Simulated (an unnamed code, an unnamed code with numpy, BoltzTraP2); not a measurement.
# LiLuO2: Seebeck coefficient, 600 K against p-type doping, fitted and tested on a withheld row

System: LiLuO2, 1 Li, 1 Lu and 2 O in the cell, space group R-3m. Cell as run: a = 5.309, b = 5.309, c = 5.309 Å, angles 35.7, 35.7, 35.7°, 4 atoms. From the study “LiLuO2: band edges, effective masses and transport”.

Method: DFT PBEsol, scalar-relativistic, plane waves, PAW (unnamed code). Settings shared by all rows: cutoff 420 eV. Semilocal functionals usually give gaps that are too small, and light masses that are too light along with them. Spin–orbit coupling is left out, which can shift and split bands of the heavier elements.

Boltzmann transport in rigid bands with a constant relaxation time, without phonon drag. Mean of the diagonal.

The table, with one value held back:

```tsv
p-type doping (cm⁻³)	Seebeck coefficient, 600 K (μV/K)
1.000e17	991.7
1.000e18	793.3
3.000e18	698.6
1.000e19	594.9
3.000e19	?
1.000e20	397.2
3.000e20	304.1
1.000e21	206.6
```

What Seebeck coefficient, 600 K should the row at p-type doping = 3.000e19 cm⁻³ hold? Fit a suitable law to the other rows.

**Law.** For a non-degenerate semiconductor the Seebeck coefficient moves by (k/e) ln 10 = 198 μV/K for each decade of carriers, a straight line in log10 n. Only rows with |S| over 200 μV/K (a picked bound, near the onset of degeneracy) and past any maximum of |S| are used. In symbols, S = c0 + c1 log10 n, with Seebeck coefficient, 600 K in μV/K.

**Fit.** Least squares on 7 rows: the means are 19.1363 for log10 n and 569.486 for the value; the sums about the means are Sxx = 12.325 and Sxy = -2425.8. So c1 = Sxy/Sxx = -196.819 and c0 = 569.486 − c1 × 19.1363 = 4335.87.

```tsv
p-type doping (cm⁻³)	log10 n	computed	fit	computed − fit
1.000e17	17	991.7	989.95	1.75
1.000e18	18	793.3	793.13	0.17
3.000e18	18.477	698.6	699.25	-0.65
1.000e19	19	594.9	596.31	-1.41
1.000e20	20	397.2	399.49	-2.29
3.000e20	20.477	304.1	305.61	-1.51
1.000e21	21	206.6	202.67	3.93
```

The slope is -197 μV/K a decade, 99 % of the non-degenerate 198.

**Prediction.** At p-type doping = 3.000e19 cm⁻³, log10 n = 19.477, so the law predicts 502.43 μV/K. The computed value is 500.4 μV/K, 2.03 below the prediction (0.4 % of it). The row lies between fitted rows, so this is an interpolation. The miss is about equal to the rms residual of the fit, 2.02.

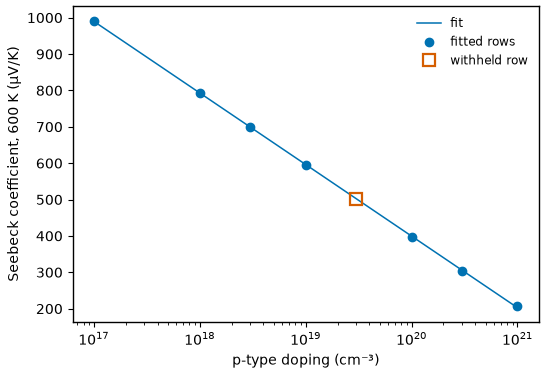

The rows, the fitted law and the withheld row.

Measured cost of this study's runs, whether or not they are used above (unnamed code, PBEsol, LiLuO2, 4 atoms, cutoff 420 eV), all on 2 threads of Arm Neoverse V2, shared host:

| run | k-mesh | dense mesh | runs | wall time |
| --- | --- | --- | --- | --- |
| SCF | 6×6×6 | – | 1 | 1.5 s |
| cell relaxation | 9×9×9 | – | 2 | 9.7 to 26 s each |
| SCF | 9×9×9 | – | 1 | 3.6 s |
| SCF, dense-mesh levels and bands, from a saved state | 9×9×9 | 18×18×18 | 1 | 15 s |
| SCF and states at listed k-points, from a saved state | 9×9×9 | – | 1 | 7.3 s |

[Launcher and loader lines and one remark on files are left out of these logs.]

[Logs are printed without paths, hosts, clocks, repeated set-up lines and the standing remarks that a program may print on its own settings, such as how far it seeks lower states.]

[Hosts, paths, dates, database ids (printed as entryN), source tags and the programs' standing remarks are cut or masked in the printed files.]
